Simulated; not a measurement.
**MgO: density, localisation and related maps**

Input file:

```
crystal:
  lattice:
    - [3.255403447, 0.0, 0.0]
    - [-1.6277017235, 2.8192620847, 0.0]
    - [0.0, 0.0, 10.4160299547]
  atoms:
    - { symbol: Mg, position: [0.358379381, 0.7851373835, 0.9695925587] }
    - { symbol: Mg, position: [-0.0175549652, -0.083037026, 0.2209429155] }
    - { symbol: Mg, position: [0.0175549652, 0.083037026, 0.7209429155] }
    - { symbol: Mg, position: [0.641620619, 0.2148626165, 0.4695925587] }
    - { symbol: O, position: [0.3521747671, 0.7557888387, 0.7799203897] }
    - { symbol: O, position: [-0.0231883959, -0.109683808, 0.5295423161] }
    - { symbol: O, position: [0.0231883959, 0.109683808, 0.0295423161] }
    - { symbol: O, position: [0.6478252329, 0.2442111613, 0.2799203897] }
basis:
  ecutwfc: 520.0
kpoints:
  mp_grid: { grid: [9, 9, 4] }
hamiltonian:
  xc: pbesol
  pseudopotentials: { kind: paw, paw: { folder: soft_1 } }
scf:
  occupations: { method: gaussian, width: 0.05 }
output:
  forces: true
  stress: true
  eigenvalues: true
  write_density: true
  write_potential: true
  elf: true
  volumetric_format: npy
```

Launched as:

```sh
dft run input.yaml --threads 2 --pin off --max-ram 4096MiB --backend cpu --events-out ev --progress --plain --runs-dir out
```

Below, planes, directions and counts refer to the conventional cell (a = 3.26 Å, b = 10.42 Å, c = 3.26 Å, α = 90.00°, β = 120.00°, γ = 90.00°).

Space group P2₁; a point of a scan over the structure, not its minimum; a structure from a database of computed crystals, not necessarily the ambient phase; not relaxed (largest force 0.4 eV/Å); PAW files of the earlier set (soft_1).

The calculation used DFT PBEsol, scalar-relativistic, plane waves, PAW.

In a PAW calculation such maps are meaningful between the atoms, not at the nuclei.

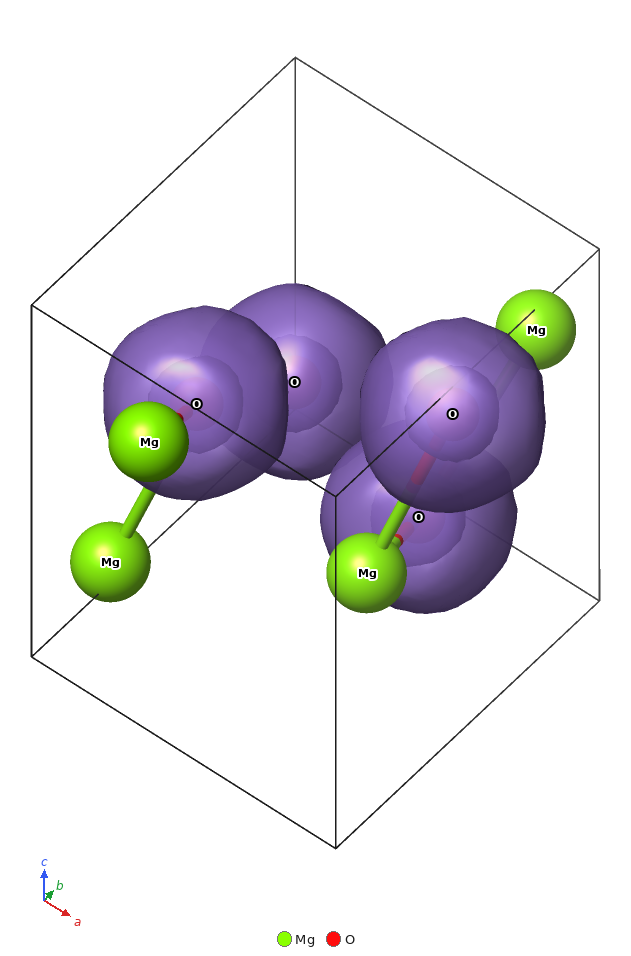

Figure 1. Isosurface of the electron localisation function at 0.75 (purple), seen slightly off an axis. Only the valence region is drawn (cores and ρ < 0.01 e/Å³ removed). Sticks mark near contacts.

> Describe the localisation domains.

At this value the surface marks out four regions wrapped around O (the valence shell of each), counted in one cell of 8 atoms. Regions shared between cells count once. Along the contacts the grid gives the following. Mg–O (1.96 Å): the ELF peaks at about 0.85 in the valence shell of O, 0.7 Å from its nucleus, and is about 0.40 at the midpoint; a largely ionic contact. Mg–O (2.00 Å): the ELF peaks at about 0.85 in the valence shell of O, 0.6 Å from its nucleus, and is about 0.35 at the midpoint (a largely ionic contact).

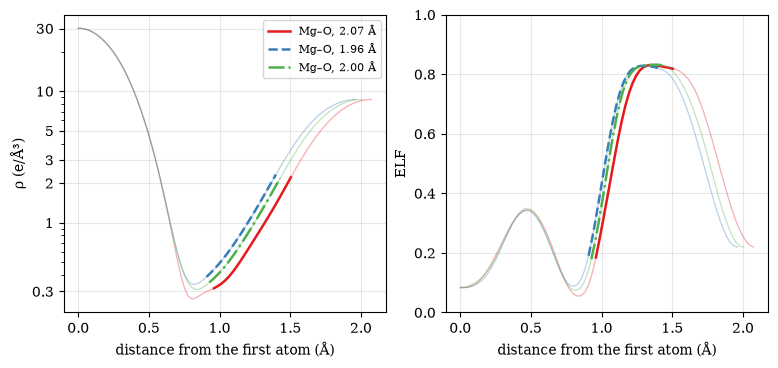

Figure 2. Valence electron density and electron localisation function along straight lines between neighbouring atoms. Thin, pale parts lie inside the atomic spheres.

> Compare the contacts.

Mg–O (2.07 Å): ρ is about 0.36 e/Å³ halfway; the ELF peaks at about 0.85 in the valence shell of O, 0.7 Å from its nucleus, and is about 0.40 at the midpoint; a largely ionic contact.
Mg–O (1.96 Å): ρ at the midpoint is about 0.47 e/Å³; the ELF peaks at about 0.85 in the valence shell of O, 0.7 Å from its nucleus, and is about 0.40 at the midpoint; an ionic contact with no shared pair.
Mg–O (2.00 Å): ρ at the midpoint is about 0.42 e/Å³; the ELF peaks at about 0.85 in the valence shell of O, 0.6 Å from its nucleus, and is about 0.35 at the midpoint; an ionic contact with no shared pair.

> Does the calculation give a band gap?

It is gapped, with a Kohn–Sham gap of 3.2 eV on the k-point mesh (the band edges may lie off the mesh, which would make the gap smaller).

Time and hardware: the PBEsol single point behind this (8 atoms in its input) needed 61 s of wall time on 2 threads of Arm Neoverse N1, with a peak memory of 0.65 GiB. The host was shared, and the program was a development build.
